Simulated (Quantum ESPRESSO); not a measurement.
# Band structures of BP, GaP and InP

BP, GaP and InP in one structure type (F4̄3m), each computed with PBE in Quantum ESPRESSO. They differ in one element alone, B, Ga and In, which stand in one column of the periodic table. Each panel has its zero at its own valence-band top.

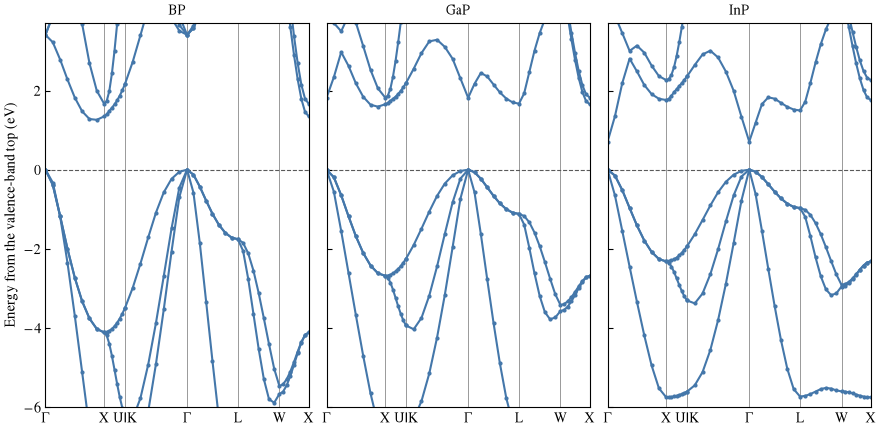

```
compound  a (Å)  gap on the path (eV)      kind  valence top                               conduction bottom
      BP   4.54                  1.26  indirect            Γ  between X and Γ (about 12 % of the way from X)
     GaP   5.45                  1.59  indirect            Γ  between X and Γ (about 12 % of the way from X)
     InP   5.86                  0.71    direct            Γ                                               Γ
```

The gap doesn't follow the column: BP has 1.26 eV, GaP has 1.59 eV and InP has 0.71 eV. BP is indirect, GaP is indirect and InP is direct. Spin–orbit coupling is left out, which matters most for the heaviest of them.

Wall times in the study that this comes from, which may hold more runs than are used here (Quantum ESPRESSO's pw.x, PBE, 2 atoms), on shared hosts:

| run | formula | k-mesh | cutoff | hardware | wall time |
| --- | --- | --- | --- | --- | --- |
| SCF | BP | 8×8×8 | 68 Ry | 4 MPI ranks of Arm Neoverse V2 | 1.8 s |
| bands at fixed density | BP | – | 68 Ry | 4 MPI ranks of Arm Neoverse V2 | 1.5 s |
| SCF | GaP | 6×6×6 | 72 Ry | 4 MPI ranks of Arm Neoverse V1 | 3.5 s |
| bands at fixed density | GaP | – | 72 Ry | 4 MPI ranks of Arm Neoverse V1 | 3.8 s |
| SCF | InP | 6×6×6 | 62 Ry | 8 MPI ranks of Arm Neoverse V1 | 2.5 s |
| bands at fixed density | InP | – | 62 Ry | 8 MPI ranks of Arm Neoverse V1 | 2.6 s |

Each time is that of one step. Some steps read the files of earlier runs, which need not all be listed here.

[This study's Quantum ESPRESSO runs used version 7.5.]
